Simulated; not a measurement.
# Zn3CdS4: vacancy-rich cells

This session takes Zn3CdS4 and sets out to take atoms out of a supercell and find what the vacancies cost and do.

Program: an electronic-structure code. Level of theory: DFT PBE, scalar-relativistic, plane waves, PAW. These are calculated values, not measurements.

2 further runs of the same task are left out: 2 set aside as unsound or not needed.

**1. Starting point**

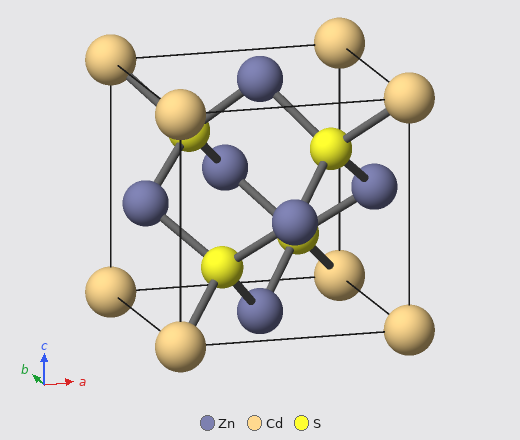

The starting structure, seen slightly off an axis (zinc blue, cadmium orange, sulfur yellow). Atoms on the faces are drawn again on the opposite ones.

Coordinates:

```
CELL_PARAMETERS angstrom
5.56319 0.00000 0.00000
0.00000 5.56319 0.00000
0.00000 0.00000 5.56319
ATOMIC_POSITIONS crystal
Zn 0.00000 0.50000 0.50000
Zn 0.50000 0.00000 0.50000
Zn 0.50000 0.50000 0.00000
Cd 0.00000 0.00000 0.00000
S 0.26211 0.26211 0.26211
S 0.73789 0.73789 0.26211
S 0.26211 0.73789 0.73789
S 0.73789 0.26211 0.73789
```

It goes back to an entry of the Materials Project, which need not be the stable form.

This cell was relaxed beforehand with the same method: volume 21.52 Å³/atom, gap on the mesh 1.68 eV.

Reference energy of this cell: -21825.9090 eV (8 atoms, 6×6×6 mesh, zero smearing).

**2. Cell: 1 of 6 Zn atoms taken out at random**

From a supercell with 6 Zn sites, 1 are emptied at random; the cell stays neutral and all atoms are shaken by 0.02 Å.

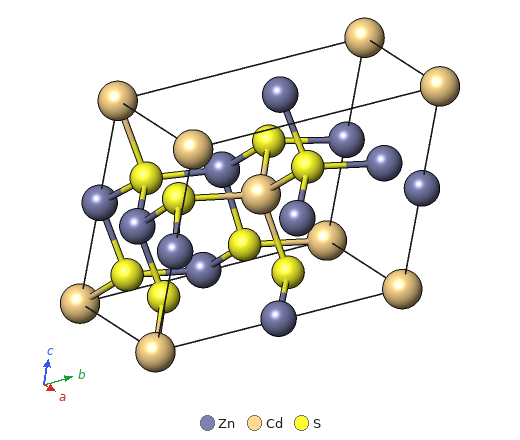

The starting cell, seen slightly off an axis (zinc blue, cadmium orange, sulfur yellow). One cell is drawn; atoms on the faces stand again on the opposite ones.

**3. Relaxing on a coarse mesh**

A cheap relaxation: coarse mesh, no symmetry, loose thresholds.

Contents of input.yaml:

```yaml
crystal:
  lattice:
    - [-5.5631914161, 5.5631914161, 0.0]
    - [0.0, 5.5631914161, -5.5631914161]
    - [-5.5631914161, 0.0, -5.5631914161]
  atoms:
    - { symbol: Zn, position: [0.9968475367, 0.4970261465, 0.0071287019] }
    - { symbol: Zn, position: [0.5008111973, 0.0013507508, 0.4981745494] }
    - { symbol: Zn, position: [0.5077805416, 0.5023128163, 0.9934888927] }
    - { symbol: Zn, position: [0.0008147315, 0.0022893829, 0.4938316286] }
    - { symbol: Zn, position: [0.998255427, 0.4968419619, 0.5028701051] }
    - { symbol: Cd, position: [0.4996787727, 0.5014882599, 0.4997349647] }
    - { symbol: Cd, position: [0.9999327787, 0.9986463405, 0.9975453193] }
    - { symbol: S, position: [0.6323304993, 0.6315059361, 0.1067172884] }
    - { symbol: S, position: [0.132509027, 0.1333838131, 0.606258902] }
    - { symbol: S, position: [0.6327214799, 0.1080022797, 0.6320078541] }
    - { symbol: S, position: [0.1331584649, 0.604237021, 0.1314890426] }
    - { symbol: S, position: [0.1077595058, 0.6343528195, 0.6267585885] }
    - { symbol: S, position: [0.6041931567, 0.1316337214, 0.1348513209] }
    - { symbol: S, position: [0.6366306915, 0.6302087564, 0.6287862162] }
    - { symbol: S, position: [0.1293107827, 0.1298393883, 0.1294149369] }
  symmetry: { detect: false }
basis:
  ecutwfc: 420
kpoints:
  mp_grid: { grid: [2, 2, 2], shift: [0.5, 0.5, 0.5] }
hamiltonian:
  xc: pbe
scf:
  occupations: { method: gaussian, width: 0.1 }
  lower_state_search: "off"
output:
  forces: true
  stress: true
  eigenvalues: true
relax:
  adjacent_minimum: "off"
  f_tol: 0.04
  max_steps: 50
  cell: { stress_tol: 0.3 }
```

Command:

```bash
> dft run input.yaml --threads 4 --pin off --max-ram 9216MiB --backend cpu --events-out ev --progress --plain --runs-dir out
```

Output, cut to the lines that bear on the results:

```text
Warning: RAYON_NUM_THREADS=4 ignored (pool sized by the plan → 4); use --threads N
[...]
Pseudopotentials: kind: paw
Pseudopotential: Zn, paw, valence charge 12, recommended cutoff 420 eV (normal), Zn.paw
Pseudopotential: Cd, paw, valence charge 20, recommended cutoff 420 eV (normal), Cd.paw
Pseudopotential: S, paw, valence charge 6, recommended cutoff 420 eV (normal), S.paw
Functional definition: PBE
[...]
Crystal: 15 atoms, lattice volume = 344.352 Å³
Basis set: ecut = 420 eV, 6735 PW (Γ), exchange–correlation on 108×108×108 points (8 copies of the dense FFT grid, shifted against one another)
Bands: 89, of which v1, the nominal top of the filled ones, is band 74 counted from 1 (73 counted from 0)
[...]
relax step   2: F+E_penalty+E_count = -40328.79065994 eV  Δ(F+E_penalty+E_count) = -1.237e-1 eV  max|allowed force component| = 2.500e-1 eV/Å  Δτ_max = 0.0883 Å  P = -0.428 GPa  Ω = 338.895 Å³  energy of the carried Pulay correction = +1.594e-3 eV  (9 SCF iters, dr2 threshold 1.50e-6 eV, accepted)
[...]
relax step   3: F+E_penalty+E_count = -40328.83797633 eV  Δ(F+E_penalty+E_count) = -4.732e-2 eV  max|allowed force component| = 8.561e-2 eV/Å  Δτ_max = 0.0975 Å  P = +0.115 GPa  Ω = 334.394 Å³  energy of the carried Pulay correction = +2.929e-3 eV  (8 SCF iters, dr2 threshold 1.50e-6 eV, accepted)
[...]
SCF iter   8: F=-40328.841159 eV  HF=-40328.841159 eV  |F-HF|=1.29e-7  |Δ(HF+E_count)|=   2.69e-8  Δρ=4.92e-6  dr2=1.59e-7  ethr=3.10e-10  ⟨swp⟩=8.2  Hψ=1600  notcnv=0
[...]
```

**4. The output, continued: 1 of 6 Zn atoms taken out at random**

The log, continued:

```text
relax step   4: F+E_penalty+E_count = -40328.84115923 eV  Δ(F+E_penalty+E_count) = -3.183e-3 eV  max|allowed force component| = 3.417e-2 eV/Å  Δτ_max = 0.0239 Å  P = +0.008 GPa  Ω = 334.510 Å³  energy of the carried Pulay correction = +2.894e-3 eV  (8 SCF iters, dr2 threshold 4.58e-7 eV, accepted)
Initial wavefunctions: pseudopotential atomic-orbital guess (no wavefunctions were taken with the density)
iter 1 solved again at ethr=1.40e-7 eV; its pass at ethr=3.10e-3 eV (dr2=2.08e-4 eV) is discarded
SCF iter   1: F=—  HF=-40328.837083 eV  |F-HF|=—  |Δ(HF+E_count)|=         —  Δρ=1.46e-4  dr2=4.02e-6  ethr=1.40e-7  ⟨swp⟩=3.5  Hψ=2342  notcnv=0
preconditioner: auto → LDOS  [metal: Δε(μ)=0.124 eV  Ē_g=10.304 eV  σ=0.100 eV  W_gap=0.49  n_scr=64 (ndim 8)  ℏωp=23.3 eV  f_vac=0.052  D(μ)=8.65/eV (n_scr^D=58)  β→1.0]
SCF iter   2: F=—  HF=-40328.838551 eV  |F-HF|=—  |Δ(HF+E_count)|=   1.47e-3  Δρ=8.92e-5  dr2=1.66e-5  ethr=2.72e-9  ⟨swp⟩=2.0  Hψ=654  notcnv=0
SCF iter   3: F=—  HF=-40328.838543 eV  |F-HF|=—  |Δ(HF+E_count)|=   7.76e-6  Δρ=2.49e-5  dr2=1.49e-6  ethr=2.72e-9  ⟨swp⟩=2.0  Hψ=606  notcnv=0
SCF iter   4: F=—  HF=-40328.838542 eV  |F-HF|=—  |Δ(HF+E_count)|=   6.79e-7  Δρ=1.08e-5  dr2=3.06e-7  ethr=1.01e-9  ⟨swp⟩=2.0  Hψ=549  notcnv=0
SCF iter   5: F=—  HF=-40328.838542 eV  |F-HF|=—  |Δ(HF+E_count)|=   5.82e-8  Δρ=6.52e-6  dr2=1.05e-7  ethr=2.07e-10  ⟨swp⟩=2.0  Hψ=575  notcnv=0
SCF iter   6: F=—  HF=-40328.838542 eV  |F-HF|=—  |Δ(HF+E_count)|=   2.60e-8  Δρ=1.35e-6  dr2=9.79e-9  ethr=7.11e-11  ⟨swp⟩=2.0  Hψ=541  notcnv=0
SCF iter   7: F=-40328.838542 eV  HF=-40328.838542 eV  |F-HF|=1.74e-9  |Δ(HF+E_count)|=   2.53e-9  Δρ=6.29e-7  dr2=3.03e-9  ethr=3.65e-12  ⟨swp⟩=8.8  Hψ=1425  notcnv=0
SCF 5 converged in 7 iterations: F = -40328.838542 eV  dr2 = 3.03e-9
relax step   5: F+E_penalty+E_count = -40328.83854214 eV  Δ(F+E_penalty+E_count) = +2.617e-3 eV  max|allowed force component| = 3.400e-2 eV/Å  Δτ_max = 0.0000 Å  P = +0.007 GPa  Ω = 334.510 Å³  stress off target by 1.66e-2 GPa  SCF on the basis re-selected at this cell (its energy is not comparable with the rows above)  (7 SCF iters)
basis re-selected at this cell: Δ(F+E_penalty+E_count) = +2.617e-3 eV, ΔP = -0.001 GPa vs the last step (what re-selecting the basis moved, of the pressure what is left beyond the Pulay correction that the steps carried, after the strain that the cell walked since its last selection, with what the two solves' SCF thresholds leave and, on support functions, any second-order correction that the steps lacked; it is no measure of the basis error at this ecutwfc). This SCF's stress stands 1.66e-2 GPa from its target on what of the cell is left free (relax.cell.stress_tol is 3.00e-1 GPa) and its largest allowed force component is 3.40e-2 eV/Å (relax.f_tol is 4.00e-2 eV/Å): within both
SCF converged after 7 iterations
Free energy (F): -40328.838542 eV
Harris-Foulkes:  -40328.838542 eV  (|F-HF|=1.74e-9)
Internal energy: -40328.795288 eV  (E = F + TS)
E sigma→0 (E₀):  -40328.816915 eV
Entropy (-TS):   -0.043254 eV (-2.884 meV/atom)
Fermi energy:    5.181791 eV
--- Per-component energies (eV) ---
  E_band       = -1102.067496
  E_kinetic    = 2511.505116
  E_local      = -19401.076972  (includes V_loc(G=0)·N_el)
  E_nonlocal   = 3363.960910
  E_hartree    = 8460.967377
  E_xc         = -1811.883174
  E_vxc        = -1396.598108  (∫ρ·V_xc dr)
  E_paw        = -22107.012869  (= ΣΔE_a)
  E_vpaw       = -3101.791453  (= ΣTr[D̂ρ^β])
  E_aug_tail   = -0.001724  (compensation charges beyond the density's cutoff)
  E_ewald      = -11345.253953
  E_smearing   = -0.043254  (= −TS)
  E_closure    = -0.000000  (closes the sum)
  Σ components = -40328.838542   (vs F -40328.838542, Δ=0.00e0)
--- Forces (eV/Å), atoms counted from 1 ---
  atom   1  Zn     0.00312490    -0.00243012     0.01002468
  atom   2  Zn    -0.00187008     0.01053635     0.01613684
  atom   3  Zn    -0.02035499    -0.00433967     0.00059495
  atom   4  Zn    -0.00727303     0.00812846    -0.00473322
  atom   5  Zn     0.00673307    -0.01060333     0.00483762
  atom   6  Cd    -0.00465232     0.01344411    -0.01857790
  atom   7  Cd    -0.00610763     0.01746664    -0.00524675
  atom   8  S     -0.00067549    -0.01089843     0.00592725
  atom   9  S      0.03255296     0.01761242     0.00348070
  atom  10  S      0.00405134    -0.00151298     0.00868276
  atom  11  S     -0.03067005    -0.03002705    -0.00519587
  atom  12  S      0.01082395    -0.00500193     0.00353525
  atom  13  S      0.00969125    -0.01353069    -0.03400388
  atom  14  S     -0.00058075     0.01967083     0.02710122
  atom  15  S      0.00521590    -0.00852342    -0.01256274
  max |Σ_I F_I| component: 9.04e-6 eV/Å
--- Stress (GPa, compression-positive) ---
        0.002882      -0.012491      -0.003407
       -0.012491       0.001122      -0.003297
       -0.003407      -0.003297       0.015792
  P = ⅓ Tr σ = 0.0066 GPa (0.066 kbar)
--- Band table (eV) ---
  k-point 0: bands = ["-96.1096", "-96.0036", "-57.1873", "-57.1777", "-57.1695", "-57.0878", "-57.0718", "-57.0570", "-7.3180", "-6.8097", "-6.6384", "-6.6149", "-6.5365", "-6.3752", "-6.3456", "-6.2300", "-2.1792", "-2.1512", "-2.1278", "-2.1047", "-2.0960", "-2.0653", "-2.0582", "-2.0161", "-1.9985", "-1.9883", "-0.8643", "-0.8484", "-0.8386", "-0.8263", "-0.8089", "-0.7915", "-0.7845", "-0.7334", "-0.7053", "-0.6810", "-0.6473", "-0.6270", "-0.5756", "-0.5732", "-0.5189", "-0.5073", "-0.4995", "-0.4740", "-0.4679", "-0.4395", "-0.4118", "-0.4109", "-0.3656", "-0.3598", "-0.3452", "0.6707", "0.7050", "0.8073", "0.9998", "1.1969", "1.4304", "2.4944", "3.0146", "3.0855", "3.2406", "3.5219", "3.6778", "3.7600", "3.9588", "4.0389", "4.1493", "4.4262", "4.5630", "4.5897", "4.7670", "4.8522", "5.0218", "5.3531", "5.4313", "8.2011", "8.8655", "9.1739", "9.2615", "9.4013", "9.6424", "9.6954", "9.7502", "10.0994", "10.1944", "11.5534", "11.8505", "11.8729", "11.9839"]
  k-point 1: bands = ["-96.1096", "-96.0036", "-57.1873", "-57.1777", "-57.1695", "-57.0878", "-57.0718", "-57.0570", "-7.1033", "-6.8937", "-6.7340", "-6.5997", "-6.5319", "-6.4751", "-6.3514", "-6.2467", "-2.2116", "-2.1692", "-2.1477", "-2.1083", "-2.0944", "-2.0884", "-2.0575", "-2.0181", "-1.9946", "-1.9783", "-0.8656", "-0.8393", "-0.8277", "-0.8227", "-0.8090", "-0.7949", "-0.7713", "-0.7633", "-0.7239", "-0.7119", "-0.6703", "-0.6493", "-0.6213", "-0.5688", "-0.5389", "-0.5315", "-0.5185", "-0.4972", "-0.4916", "-0.4777", "-0.4558", "-0.4507", "-0.3997", "-0.3259", "-0.2947", "0.8526", "1.0739", "1.2372", "1.4933", "1.7477", "2.1419", "2.5663", "2.7264", "2.9079", "3.0804", "3.2913", "3.3652", "3.4791", "3.6395", "3.7804", "3.8817", "3.9882", "4.1699", "4.3257", "4.3980", "4.5458", "4.7497", "5.0142", "5.1888", "9.1454", "9.4507", "9.7587", "9.9333", "10.0930", "10.3211", "10.4026", "10.5642", "11.0243", "11.1517", "11.3679", "11.5669", "11.6760", "11.8407"]
  k-point 2: bands = ["-96.1096", "-96.0036", "-57.1873", "-57.1777", "-57.1695", "-57.0878", "-57.0718", "-57.0570", "-7.1042", "-6.8912", "-6.7348", "-6.6024", "-6.5303", "-6.4742", "-6.3524", "-6.2464", "-2.2120", "-2.1693", "-2.1473", "-2.1087", "-2.0943", "-2.0884", "-2.0571", "-2.0183", "-1.9947", "-1.9783", "-0.8657", "-0.8400", "-0.8280", "-0.8221", "-0.8090", "-0.7948", "-0.7707", "-0.7627", "-0.7243", "-0.7124", "-0.6707", "-0.6488", "-0.6208", "-0.5684", "-0.5390", "-0.5312", "-0.5191", "-0.4968", "-0.4917", "-0.4780", "-0.4566", "-0.4505", "-0.3998", "-0.3259", "-0.2946", "0.8528", "1.0718", "1.2379", "1.4952", "1.7479", "2.1424", "2.5672", "2.7270", "2.9071", "3.0809", "3.2904", "3.3641", "3.4796", "3.6387", "3.7818", "3.8823", "3.9870", "4.1687", "4.3241", "4.3988", "4.5471", "4.7493", "5.0139", "5.1883", "9.1434", "9.4518", "9.7571", "9.9347", "10.0944", "10.3196", "10.4013", "10.5641", "11.0267", "11.1504", "11.3727", "11.5638", "11.6739", "11.8450"]
  k-point 3: bands = ["-96.1096", "-96.0036", "-57.1873", "-57.1777", "-57.1695", "-57.0878", "-57.0718", "-57.0570", "-7.1316", "-6.9027", "-6.7209", "-6.6427", "-6.5065", "-6.4112", "-6.3749", "-6.2299", "-2.2220", "-2.1736", "-2.1460", "-2.0944", "-2.0933", "-2.0814", "-2.0625", "-2.0238", "-1.9925", "-1.9866", "-0.8666", "-0.8510", "-0.8227", "-0.8163", "-0.8107", "-0.7975", "-0.7905", "-0.7525", "-0.7325", "-0.6978", "-0.6856", "-0.6639", "-0.6039", "-0.5712", "-0.5622", "-0.5234", "-0.5158", "-0.5053", "-0.4987", "-0.4543", "-0.4449", "-0.4132", "-0.3813", "-0.3254", "-0.2794", "0.8981", "0.9028", "1.2488", "1.4105", "1.8106", "2.0273", "2.5535", "2.7204", "2.8089", "3.1258", "3.2185", "3.3274", "3.5237", "3.6442", "3.7230", "4.0164", "4.0590", "4.1798", "4.2996", "4.5118", "4.6086", "4.9182", "5.0640", "5.2564", "9.1551", "9.4401", "9.8808", "10.0115", "10.0190", "10.2313", "10.3606", "10.4305", "10.8879", "11.2084", "11.2747", "11.4397", "11.6377", "11.7534"]
--- Relaxed structure (4 steps of the walk, 4 accepted, 1 SCFs on fresh bases) ---
  F+E_penalty+E_count = -40328.83854214 eV   max|allowed force component| = 3.400e-2 eV/Å   (the final SCF, on the basis selected at the relaxed cell)
  cell:  # Å, volume = 334.5103 Å³
    - [-5.476404700951687, 5.476944056494421, -0.04605539999070858]
    - [-0.07462602037029244, 5.448373436114838, -5.706242521877576]
    - [-5.448068077883781, 0.07439202305861481, -5.706476519189254]
  atoms:
    - { symbol: Zn, position: [0.9987767056725068, 0.5013072568021415, 0.0012364571042575156] }
    - { symbol: Zn, position: [0.5054632983510909, 0.006157933692940487, 0.4943468978990506] }
    - { symbol: Zn, position: [0.5062411895494405, 0.4953167306599282, 1.0043043659267896] }
    - { symbol: Zn, position: [-0.0011895167900788928, 0.0015593999762635313, 0.5000418148541288] }
    - { symbol: Zn, position: [1.0020598510845253, 0.49967937837496024, 0.4985643132713109] }
    - { symbol: Cd, position: [0.5119864426096079, 0.4921502750045798, 0.4916240733862242] }
    - { symbol: Cd, position: [0.988033488079078, 1.0137105222939493, 1.0131301890075888] }
    - { symbol: S, position: [0.6345269610489789, 0.6373413449539206, 0.09227781120806189] }
    - { symbol: S, position: [0.13001633865524914, 0.12655078575274642, 0.6130179736196122] }
    - { symbol: S, position: [0.6345061956746914, 0.09309544261743541, 0.6364282963143519] }
    - { symbol: S, position: [0.1304440614892048, 0.6139352009595349, 0.12538623832996515] }
    - { symbol: S, position: [0.1144097767768466, 0.6269919266177622, 0.6265196825682096] }
    - { symbol: S, position: [0.593620668513156, 0.13140617982861497, 0.13037379170482108] }
    - { symbol: S, position: [0.6311857359412234, 0.6283034644553869, 0.6272907360259511] }
    - { symbol: S, position: [0.13265339664448011, 0.1356135523098326, 0.13451567007967713] }
```

It took 32 s on 4 threads of AMD EPYC 7R43 (Zen 3), shared host; peak memory 1.1 GiB.

Relaxation path:

```
step  energy from step 1 (eV/cell)  largest force component (eV/Å)  pressure (GPa)  volume (Å³)
   1                        0.0000                          0.4102           -1.06       344.35
   2                       -0.1237                          0.2500           -0.43       338.90
   3                       -0.1711                          0.0856            0.11       334.39
   4                       -0.1742                          0.0342            0.01       334.51
   5                       -0.1716                          0.0340            0.01       334.51
```

Step 1 is the start. Step 5 repeats the geometry before on a plane-wave basis chosen anew for that cell, so the energy can jump there without any move; the table keeps such jumps.

| input's cell | before | after | change |
| --- | --- | --- | --- |
| a (Å) | 7.868 | 7.745 | -1.6 % |
| b (Å) | 7.868 | 7.890 | +0.3 % |
| c (Å) | 7.868 | 7.890 | +0.3 % |
| α (°) | 60.00 | 57.58 | -2.42° |
| β (°) | 60.00 | 60.05 | +0.05° |
| γ (°) | 60.00 | 60.05 | +0.05° |
| volume (Å³/atom) | 22.96 | 22.30 | -2.9 % |

Largest move: Cd7, 0.18 Å, apart from the change of the cell.

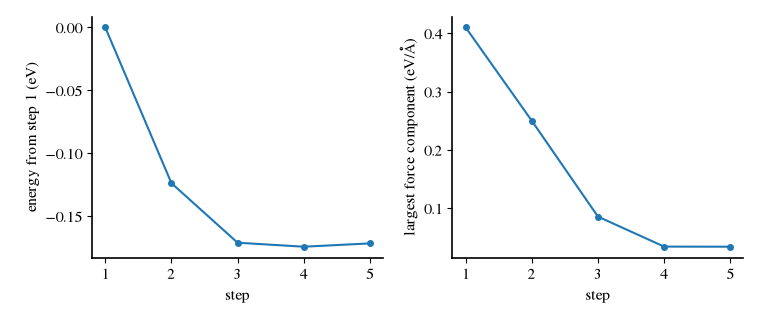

Energy and largest force along the relaxation.

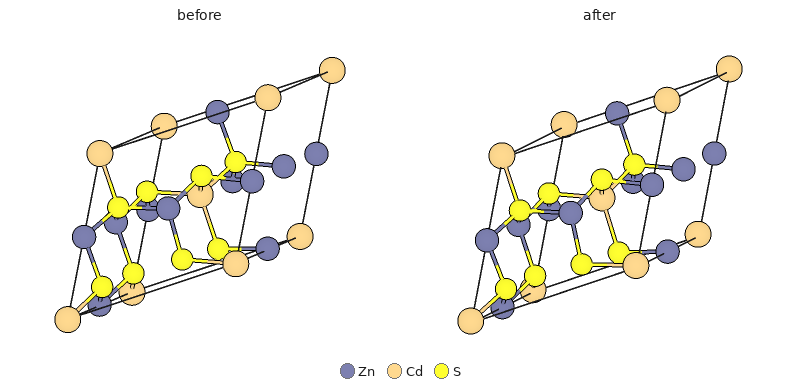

Before and after, at one scale, seen slightly off an axis. One cell is drawn; atoms on the faces stand again on the opposite ones.

[end of part 1 of 4]
